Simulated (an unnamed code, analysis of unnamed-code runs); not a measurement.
# Bi_V in monolayer VBiO4: energy, spin and levels, part 2 of 2

We look for the structure, spin, formation energy and gap states of neutral Bi_V in monolayer VBiO4. Model: a cell of 48 host atoms with 1 V taken out and 1 Bi put in.

unnamed code; plane-wave PAW DFT, LDA; supercells relaxed in a periodic cell with vacuum, the primitive cell and the final single points with the Coulomb interaction cut along the normal.

So far. Step 4 (Band edges against the vacuum level): The band edges were searched for over the zone, on the density of this mesh. The valence top lies 7.52 eV and the conduction bottom 5.00 eV below the vacuum level: a gap of 2.52 eV.

**5. Relaxing the neutral defect**

Level of this step: plane-wave PAW DFT, LDA, fully periodic cell with vacuum; relaxation of a defect in a monolayer at fixed charge, a uniform background where charged (unnamed code).

Atoms start from random displacements, so no symmetry is imposed. The relaxation runs in a plain periodic cell, 19 Å high against 36 Å with the cut-off, with 14 Å between the perfect sheet and its image; that is cheaper, but a defect with a dipole feels the field of its images there.

Contents of q0.relax/input.yaml:

```yaml
crystal:
  lattice:
    - [9.73648666, 0.15931787, 0.0]
    - [0.09545608, 10.43272898, 0.0]
    - [0.0, 0.0, 19.0]
  atoms:
    - { symbol: V, position: [0.0, 0.0, 0.42984726] }
    - { symbol: V, position: [0.5, 0.25, 0.57015274] }
    - { symbol: Bi, position: [0.25, 0.0, 0.56857489] }
    - { symbol: Bi, position: [0.25, 0.25, 0.43142511] }
    - { symbol: O, position: [0.36922022, 0.41707064, 0.47618364] }
    - { symbol: O, position: [0.13077978, 0.08292936, 0.47618364] }
    - { symbol: O, position: [0.42414523, 0.35952412, 0.62021189] }
    - { symbol: O, position: [0.07585477, 0.14047588, 0.62021189] }
    - { symbol: O, position: [0.13077978, 0.33292936, 0.52381636] }
    - { symbol: O, position: [0.36922022, 0.16707064, 0.52381636] }
    - { symbol: O, position: [0.07585477, 0.39047588, 0.37978811] }
    - { symbol: O, position: [0.42414523, 0.10952412, 0.37978811] }
    - { symbol: V, position: [0.0, 0.5, 0.42984726] }
    - { symbol: V, position: [0.5, 0.75, 0.57015274] }
    - { symbol: Bi, position: [0.25, 0.5, 0.56857489] }
    - { symbol: Bi, position: [0.25, 0.75, 0.43142511] }
    - { symbol: O, position: [0.36922022, 0.91707064, 0.47618364] }
    - { symbol: O, position: [0.13077978, 0.58292936, 0.47618364] }
    - { symbol: O, position: [0.42414523, 0.85952412, 0.62021189] }
    - { symbol: O, position: [0.07585477, 0.64047588, 0.62021189] }
    - { symbol: O, position: [0.13077978, 0.83292936, 0.52381636] }
    - { symbol: O, position: [0.36922022, 0.66707064, 0.52381636] }
    - { symbol: O, position: [0.07585477, 0.89047588, 0.37978811] }
    - { symbol: O, position: [0.42414523, 0.60952412, 0.37978811] }
    - { symbol: V, position: [0.5, 0.0, 0.42984726] }
    - { symbol: V, position: [1.0, 0.25, 0.57015274] }
    - { symbol: Bi, position: [0.75, 0.0, 0.56857489] }
    - { symbol: Bi, position: [0.75, 0.25, 0.43142511] }
    - { symbol: O, position: [0.86922022, 0.41707064, 0.47618364] }
    - { symbol: O, position: [0.63077978, 0.08292936, 0.47618364] }
    - { symbol: O, position: [0.92414523, 0.35952412, 0.62021189] }
    - { symbol: O, position: [0.57585477, 0.14047588, 0.62021189] }
    - { symbol: O, position: [0.63077978, 0.33292936, 0.52381636] }
    - { symbol: O, position: [0.86922022, 0.16707064, 0.52381636] }
    - { symbol: O, position: [0.57585477, 0.39047588, 0.37978811] }
    - { symbol: O, position: [0.92414523, 0.10952412, 0.37978811] }
    - { symbol: Bi, position: [0.5, 0.5, 0.42984726] }
    - { symbol: V, position: [1.0, 0.75, 0.57015274] }
    - { symbol: Bi, position: [0.75, 0.5, 0.56857489] }
    - { symbol: Bi, position: [0.75, 0.75, 0.43142511] }
    - { symbol: O, position: [0.86922022, 0.91707064, 0.47618364] }
    - { symbol: O, position: [0.63077978, 0.58292936, 0.47618364] }
    - { symbol: O, position: [0.92414523, 0.85952412, 0.62021189] }
    - { symbol: O, position: [0.57585477, 0.64047588, 0.62021189] }
    - { symbol: O, position: [0.63077978, 0.83292936, 0.52381636] }
    - { symbol: O, position: [0.86922022, 0.66707064, 0.52381636] }
    - { symbol: O, position: [0.57585477, 0.89047588, 0.37978811] }
    - { symbol: O, position: [0.92414523, 0.60952412, 0.37978811] }
basis:
  ecutwfc: 420
  xc_grid: 2
hamiltonian:
  xc: lda
kpoints:
  mp_grid: { grid: [1, 1, 1] }
scf:
  occupations: { method: fixed }
  max_iter: 80
output:
  forces: true
relax:
  f_tol: 0.03
  max_steps: 80
  random_displacement: { amplitude: 0.03, seed: 9830 }
```

The run is started by

```console
$ dft run input.yaml --threads 4 --pin off --max-ram 10362MiB --backend cpu --events-out ev --progress --plain --runs-dir out
```

Numbers of over 12 decimals in the logs are rounded to 6 here.

Output:

```text
[...]
Crystal: 48 atoms, lattice volume = 1929.695 Å³
Basis set: ecut = 420 eV, 37733 PW (Γ), exchange–correlation on 144×144×256 points (8 copies of the dense FFT grid, shifted against one another)
Bands: 257, of which v1, the nominal top of the filled ones, is band 209 counted from 1 (208 counted from 0)
Symmetry: 1 space group operations
k-points: 1
[...]
SCF iter   1: F=—  HF=-146559.615129 eV  |F-HF|=—  |Δ(HF+E_count)|=         —  Δρ=9.27e-3  dr2=1.47e0  ethr=1.77e-3  ⟨swp⟩=5.0  Hψ=972  notcnv=0  defer=45
[...]
SCF iter  10: F=-146559.274246 eV  HF=-146559.274246 eV  |F-HF|=8.13e-8  |Δ(HF+E_count)|=   2.48e-6  Δρ=1.07e-5  dr2=2.26e-6  ethr=5.38e-9  ⟨swp⟩=4.0  Hψ=776  notcnv=0
SCF 1 converged in 10 iterations: F = -146559.274246 eV  dr2 = 2.26e-6
[...]
relax step   1: F+E_penalty+E_count = -146559.27424565 eV  Δ(F+E_penalty+E_count) = +0.000e0 eV  max|allowed force component| = 1.429e1 eV/Å  Δτ_max = 0.0000 Å  (10 SCF iters, dr2 threshold 2.25e-5 eV, accepted)
[...]
relax step   2: F+E_penalty+E_count = -146564.81053044 eV  Δ(F+E_penalty+E_count) = -5.536e0 eV  max|allowed force component| = 3.094e0 eV/Å  Δτ_max = 0.1991 Å  (8 SCF iters, dr2 threshold 1.00e-4 eV, accepted)
relax step   3: F+E_penalty+E_count = -146565.77486361 eV  Δ(F+E_penalty+E_count) = -9.643e-1 eV  max|allowed force component| = 7.524e-1 eV/Å  Δτ_max = 0.1874 Å  (8 SCF iters, dr2 threshold 1.00e-4 eV, accepted)
relax step   4: F+E_penalty+E_count = -146565.12593291 eV  Δ(F+E_penalty+E_count) = +6.489e-1 eV  max|allowed force component| = 2.386e0 eV/Å  Δτ_max = 0.2000 Å  (10 SCF iters, dr2 threshold 3.54e-5 eV, rejected (line search))
relax step   5: F+E_penalty+E_count = -146565.90455211 eV  Δ(F+E_penalty+E_count) = -1.297e-1 eV  max|allowed force component| = 2.206e-1 eV/Å  Δτ_max = 0.0951 Å  (14 SCF iters, accepted)
relax step   6: F+E_penalty+E_count = -146565.93173457 eV  Δ(F+E_penalty+E_count) = -2.718e-2 eV  max|allowed force component| = 1.110e-1 eV/Å  Δτ_max = 0.1000 Å  (9 SCF iters, dr2 threshold 3.04e-6 eV, accepted)
relax step   7: F+E_penalty+E_count = -146565.89586178 eV  Δ(F+E_penalty+E_count) = +3.587e-2 eV  max|allowed force component| = 3.234e-1 eV/Å  Δτ_max = 0.1413 Å  (10 SCF iters, dr2 threshold 1.06e-6 eV, rejected (line search))
relax step   8: F+E_penalty+E_count = -146565.94349258 eV  Δ(F+E_penalty+E_count) = -1.176e-2 eV  max|allowed force component| = 4.217e-2 eV/Å  Δτ_max = 0.0706 Å  (11 SCF iters, accepted)
relax step   9: F+E_penalty+E_count = -146565.93629984 eV  Δ(F+E_penalty+E_count) = +7.193e-3 eV  max|allowed force component| = 3.245e-1 eV/Å  Δτ_max = 0.0750 Å  (11 SCF iters, rejected (line search))
relax step  10: F+E_penalty+E_count = -146565.94467552 eV  Δ(F+E_penalty+E_count) = -1.183e-3 eV  max|allowed force component| = 3.845e-2 eV/Å  Δτ_max = 0.0200 Å  (11 SCF iters, accepted)
[...]
relax step  11: F+E_penalty+E_count = -146565.94532699 eV  Δ(F+E_penalty+E_count) = -6.515e-4 eV  max|allowed force component| = 1.919e-2 eV/Å  Δτ_max = 0.0070 Å  (9 SCF iters, accepted)
SCF converged after 9 iterations
Free energy (F): -146565.945327 eV
[...]
Internal energy: -146565.945327 eV  (E = F + TS)
E sigma→0 (E₀):  -146565.945327 eV
Fermi energy:    -2.237872 eV
[...]
--- Forces (eV/Å), atoms counted from 1 ---
  atom   1  V      0.00354310     0.00696601     0.01732945
  atom   2  V     -0.00205068     0.00644608     0.00333593
  [... 2 atoms left out ...]
  atom   5  O     -0.00767758    -0.00260233     0.00533535
  [... 9 atoms left out ...]
  atom  15  Bi     0.00118403     0.00189181    -0.00328250
  atom  16  Bi    -0.00167727    -0.01246499    -0.00408108
  [... 5 atoms left out ...]
  atom  22  O     -0.00139305     0.00512445     0.00095268
  [... 1 atom left out ...]
  atom  24  O     -0.00245255     0.00217959    -0.00171076
  [... 3 atoms left out ...]
  atom  28  Bi     0.00080017     0.01028710    -0.00247046
  [... 4 atoms left out ...]
  atom  33  O      0.00452060    -0.00244477    -0.00195904
  [... 1 atom left out ...]
  atom  35  O      0.00552420    -0.00383243    -0.00421840
  [... 1 atom left out ...]
  atom  37  Bi    -0.00383922    -0.00137897    -0.00137575
  [... 4 atoms left out ...]
  atom  42  O      0.01067785     0.00324433     0.00547991
  [... 6 atoms left out ...]
  max |Σ_I F_I| component: 2.13e-5 eV/Å
--- Relaxed structure (11 steps of the walk, 8 accepted, 0 SCFs on fresh bases) ---
  F+E_penalty+E_count = -146565.94532699 eV   max|allowed force component| = 1.919e-2 eV/Å
  atoms:
    - { symbol: V, position: [-0.000390, 0.000371, 0.431284] }
    - { symbol: V, position: [0.493572, 0.257763, 0.565607] }
    [... 2 atoms left out ...]
    - { symbol: O, position: [0.357464, 0.399007, 0.475441] }
    [... 9 atoms left out ...]
    - { symbol: Bi, position: [0.240568, 0.497931, 0.567392] }
    - { symbol: Bi, position: [0.247070, 0.750502, 0.430785] }
    [... 5 atoms left out ...]
    - { symbol: O, position: [0.377422, 0.652565, 0.517428] }
    [... 1 atom left out ...]
    - { symbol: O, position: [0.395678, 0.631341, 0.367792] }
    [... 3 atoms left out ...]
    - { symbol: Bi, position: [0.752079, 0.250300, 0.430813] }
    [... 4 atoms left out ...]
    - { symbol: O, position: [0.622020, 0.348003, 0.517604] }
    [... 1 atom left out ...]
    - { symbol: O, position: [0.603347, 0.369529, 0.367954] }
    [... 1 atom left out ...]
    - { symbol: Bi, position: [0.499537, 0.500562, 0.422179] }
    [... 4 atoms left out ...]
    - { symbol: O, position: [0.641851, 0.601771, 0.475463] }
    [... 6 atoms left out ...]
```

Wall time 95 s (4 threads of Arm Neoverse V2, shared host); peak memory 1.7 GiB.

In the next tables energies count from the displaced start, and moves from the positions in the input.

The steps of the relaxation:

| step | energy less that of the first step (eV) | largest force component (eV/Å) |
| --- | --- | --- |
| 1 | 0.0000 | 14.2858 |
| 2 | -5.5363 | 3.0943 |
| 3 | -6.5006 | 0.7524 |
| 4 | -5.8517 | 2.3858 |
| 5 | -6.6303 | 0.2206 |
| 6 | -6.6575 | 0.1110 |
| 7 | -6.6216 | 0.3234 |
| 8 | -6.6692 | 0.0422 |
| 9 | -6.6621 | 0.3245 |
| 10 | -6.6704 | 0.0385 |
| 11 | -6.6711 | 0.0192 |

Relaxation steps 4, 7, 9 were tried and not accepted.

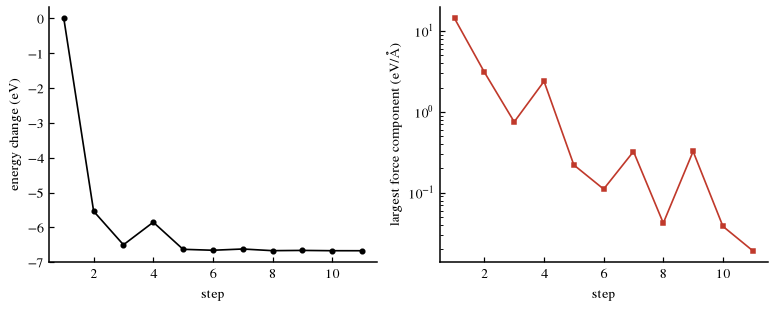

Energy and largest force along the relaxation.

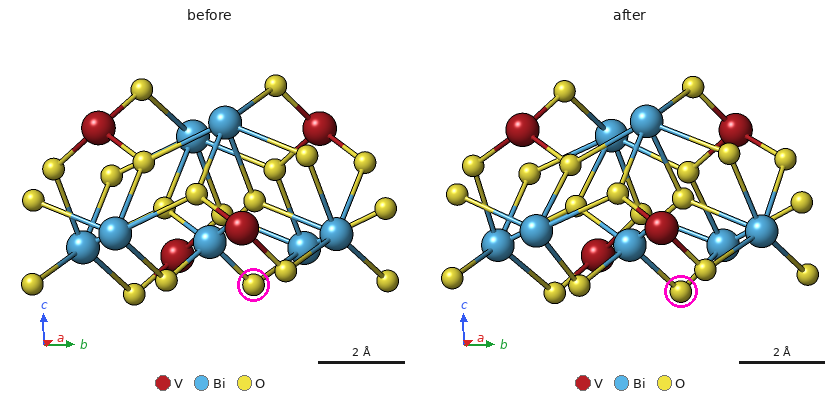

Before and after: the atoms that start within 5 Å of the centre. O24, which moves most, is ringed if it is among them.

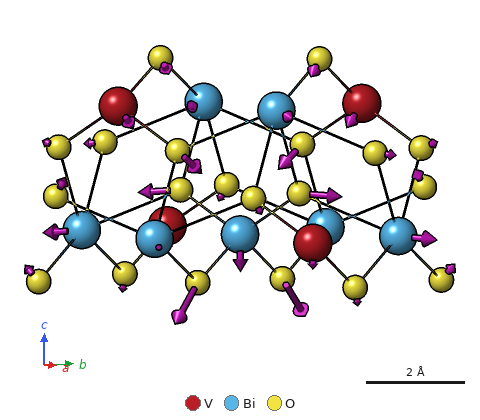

Displacements in the relaxation from the typed sites near the centre, exaggerated, the mean shift taken out; the longest in the cell stands for 0.42 Å.

The atoms that moved most (Å, from the sites as typed, ahead of the random displacement, the mean shift of all atoms taken out):

| atom | dx | dy | dz | length |
| --- | --- | --- | --- | --- |
| O24 | -0.272 | 0.220 | -0.229 | 0.418 |
| O35 | 0.269 | -0.218 | -0.226 | 0.413 |
| O42 | 0.113 | 0.195 | -0.015 | 0.226 |
| O5 | -0.113 | -0.194 | -0.015 | 0.225 |
| O23 | -0.185 | -0.105 | 0.038 | 0.216 |
| O36 | 0.184 | 0.106 | 0.038 | 0.215 |
| O22 | 0.082 | -0.153 | -0.123 | 0.213 |
| O33 | -0.080 | 0.152 | -0.119 | 0.210 |

Neighbours of the ideal centre at the end:

| atom | distance (Å) |
| --- | --- |
| Bi37 | 0.146 |
| O42 | 1.965 |
| O5 | 1.965 |
| O35 | 2.044 |
| O24 | 2.056 |
| O33 | 2.571 |
| O22 | 2.575 |
| Bi28 | 3.534 |
| Bi16 | 3.545 |

With the common shift of the atoms taken out, the largest displacement is 0.42 Å, and the sheet with its defect is 0.31 Å thicker than the perfect one.

**6. Energies and states on the vacuum scale**

Single points with the cut-off give energies without the images along the normal, and levels against the vacuum; the images in the plane remain.

The cell differs from the one that the last finished run ended in (c 19.000 → 36.000 Å).

Contents of q0.point.lda/input.yaml:

```yaml
crystal:
  lattice:
    - [9.73648666, 0.15931787, 0.0]
    - [0.09545608, 10.43272898, 0.0]
    - [0.0, 0.0, 36.0]
  atoms:
    - { symbol: V, position: [-0.00039038, 0.00037068, 0.463733] }
    - { symbol: V, position: [0.4935717, 0.2577633, 0.53462589] }
[... 2 atom lines left out ...]
    - { symbol: O, position: [0.35746449, 0.39900673, 0.48703852] }
[... 18 atom lines left out ...]
    - { symbol: O, position: [0.39567826, 0.63134086, 0.43022349] }
[... 8 atom lines left out ...]
    - { symbol: O, position: [0.62201991, 0.34800276, 0.50929088] }
[... 1 atom line left out ...]
    - { symbol: O, position: [0.60334743, 0.36952887, 0.43030901] }
[... 1 atom line left out ...]
    - { symbol: Bi, position: [0.49953738, 0.50056243, 0.45892754] }
[... 4 atom lines left out ...]
    - { symbol: O, position: [0.64185095, 0.6017712, 0.48704979] }
[... 5 atom lines left out ...]
    - { symbol: O, position: [0.92424159, 0.61053938, 0.43500109] }
  periodic: [true, true, false]
basis:
  ecutwfc: 420
  xc_grid: 2
hamiltonian:
  xc: lda
kpoints:
  mp_grid: { grid: [1, 1, 1] }
scf:
  occupations: { method: fixed }
  max_iter: 80
output:
  forces: true
  eigenvalues: true
  eigenstates: { localisation: true }
  populations: true
checkpoint:
  write: "../q0.point.lda.run"
  compress: false
  write_wavefunctions: false
  write_every: 100000
```

Output:

```text
[...]
Crystal: 48 atoms, lattice volume = 3656.265 Å³
Basis set: ecut = 420 eV, 71579 PW (Γ), exchange–correlation on 144×144×486 points (8 copies of the dense FFT grid, shifted against one another)
Bands: 257, of which v1, the nominal top of the filled ones, is band 209 counted from 1 (208 counted from 0)
Symmetry: 1 space group operations
[...]
k-points: 1
[...]
SCF iter   1: F=—  HF=-146566.305295 eV  |F-HF|=—  |Δ(HF+E_count)|=         —  Δρ=6.82e-3  dr2=1.61e0  ethr=1.77e-3  ⟨swp⟩=9.0  Hψ=1241  notcnv=0  defer=46
[...]
SCF iter  13: F=-146565.948619 eV  HF=-146565.948619 eV  |F-HF|=4.80e-9  |Δ(HF+E_count)|=   3.00e-8  Δρ=1.60e-6  dr2=8.57e-8  ethr=2.39e-11  ⟨swp⟩=23.0  Hψ=1954  notcnv=0
SCF 1 converged in 13 iterations: F = -146565.948619 eV  dr2 = 8.57e-8
[...]
SCF converged after 13 iterations
Free energy (F): -146565.948619 eV
[...]
Internal energy: -146565.948619 eV  (E = F + TS)
E sigma→0 (E₀):  -146565.948619 eV
Fermi energy:    -7.353729 eV
[...]
--- Forces (eV/Å), atoms counted from 1 ---
  atom   1  V      0.00354298     0.00696655     0.01394921
  atom   2  V     -0.00204475     0.00658533     0.00018342
  [... 2 atoms left out ...]
  atom   5  O     -0.00822046    -0.00261262     0.00720943
  [... 10 atoms left out ...]
  atom  16  Bi    -0.00166280    -0.01272195    -0.00771232
  [... 5 atoms left out ...]
  atom  22  O     -0.00069574     0.00538025     0.00270212
  [... 1 atom left out ...]
  atom  24  O     -0.00247193     0.00207119     0.00019232
  [... 3 atoms left out ...]
  atom  28  Bi     0.00078541     0.01055228    -0.00610169
  [... 4 atoms left out ...]
  atom  33  O      0.00381589    -0.00271303    -0.00019469
  [... 1 atom left out ...]
  atom  35  O      0.00555444    -0.00372754    -0.00233601
  [... 1 atom left out ...]
  atom  37  Bi    -0.00383672    -0.00138460    -0.00569607
  [... 4 atoms left out ...]
  atom  42  O      0.01122301     0.00326846     0.00736031
  [... 6 atoms left out ...]
  max |Σ_I F_I| component: 4.38e-5 eV/Å
--- Band table (eV) ---
[...]
° read free of the cell's end (the report's vacuum.weakly_bound_levels)
--- Löwdin populations: 48 sites ---
  site symbol       q [e]
     0      V     11.7372
     1      V     11.7202
  [... 2 atoms left out ...]
     4      O      6.7665
  [... 10 atoms left out ...]
    15     Bi     13.4882
  [... 5 atoms left out ...]
    21      O      6.7395
  [... 1 atom left out ...]
    23      O      6.7452
  [... 3 atoms left out ...]
    27     Bi     13.4881
  [... 4 atoms left out ...]
    32      O      6.7393
  [... 1 atom left out ...]
    34      O      6.7455
  [... 1 atom left out ...]
    36     Bi     13.1161
  [... 4 atoms left out ...]
    41      O      6.7666
  [... 6 atoms left out ...]
  spilling = 0.004532 (of n_electrons = 418.000000)
```

Run time: 35 s. Hardware: 4 threads; peak memory 2.9 GiB.

With the cut-off the largest force on the relaxed structure is 0.025 eV/Å, so the structure stays at rest.

States next to the filling edge at the first k-point, on the run's own zero (eigenstates.tsv). The participation number counts the atoms that a state is spread over, of 48; bands count from 0.

| spin | band | energy (eV) | occupation | participation | largest share on | share |
| --- | --- | --- | --- | --- | --- | --- |
| both | 203 | -7.824 | 2.00 | 25.2 | O12 | 0.07 |
| both | 204 | -7.731 | 2.00 | 26.7 | O7 | 0.08 |
| both | 205 | -7.718 | 2.00 | 31.2 | O45 | 0.05 |
| both | 206 | -7.655 | 2.00 | 26.2 | O35 | 0.09 |
| both | 207 | -7.632 | 2.00 | 25.7 | O12 | 0.08 |
| both | 208 | -7.354 | 2.00 | 19.2 | O24 | 0.10 |
| both | 209 | -5.829 | 0.00 | 8.4 | Bi37 | 0.20 |
| both | 210 | -4.929 | 0.00 | 12.9 | V14 | 0.15 |
| both | 211 | -4.773 | 0.00 | 8.3 | V25 | 0.25 |
| both | 212 | -4.715 | 0.00 | 9.6 | V14 | 0.18 |
| both | 213 | -4.484 | 0.00 | 7.9 | V1 | 0.33 |

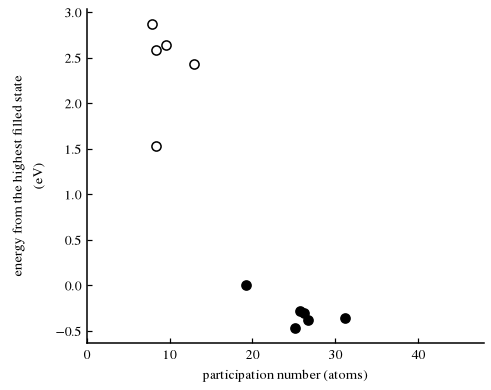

States next to the filling edge at the first k-point: energy against spread. Filled marks are occupied, open marks empty.

Under LDA at the zone centre alone, the highest filled state is spread over 19 of 48 atoms, and the lowest empty one, 1.52 eV above it, is spread over 8 of 48 atoms.

Valence electrons by atom (Löwdin), nearest atoms first, with the excess over far atoms of the same element, which can also hold differences between inequivalent host sites (the log counts sites from 0):

| atom | distance from the centre (Å) | electrons | excess |
| --- | --- | --- | --- |
| Bi37 | 0.15 | 13.116 | -0.362 |
| O42 | 1.97 | 6.767 | 0.128 |
| O5 | 1.97 | 6.767 | 0.128 |
| O35 | 2.04 | 6.745 | 0.107 |
| O24 | 2.06 | 6.745 | 0.107 |
| O33 | 2.57 | 6.739 | 0.101 |
| O22 | 2.57 | 6.740 | 0.101 |
| Bi28 | 3.53 | 13.488 | 0.010 |

Formation energy from total energies, with V (bcc) and Bi (A7 rhombohedral) as references:

| total moment (μB) | formation energy (eV) |
| --- | --- |
| 0 | 6.90 |

**7. Results**

```json
{"valence top of the perfect sheet below vacuum": "7.52 eV", "gap of the perfect sheet (LDA)": "2.52 eV", "largest displacement, common shift taken out": "0.42 Å", "atoms nearest to the centre": "Bi 0.15, O 1.97, O 1.97, O 2.04, O 2.06, O 2.57, O 2.57 Å", "formation energy, elements as references (LDA)": "6.90 eV", "moment of the lowest state among those obtained": "0 μB"}
```

What this shows: Under LDA the neutral defect costs 6.90 eV against the perfect sheet and the elements' reference phases, without spin polarisation, the only state obtained. What this leaves open: the images lie 9.7 Å apart in the plane; semilocal functionals make the gap too small and spread bound carriers; Kohn–Sham levels are not transition levels, and excitons, strong in sheets, are left out; spin–orbit coupling, which matters for the heavy atoms here, is left out; a free-standing sheet, no substrate.

[Logs are printed without paths, hosts, clocks, repeated set-up lines and the standing remarks that a program may print on its own settings, such as how far it seeks lower states.]

[Hosts, paths, dates, database ids (printed as entryN), source tags and the programs' standing remarks are cut or masked in the printed files.]

[Maps of the electrostatic potential energy from the unnamed code leave out the sawtooth potential of an applied field or a dipole correction, so their vacuum need not be flat.]
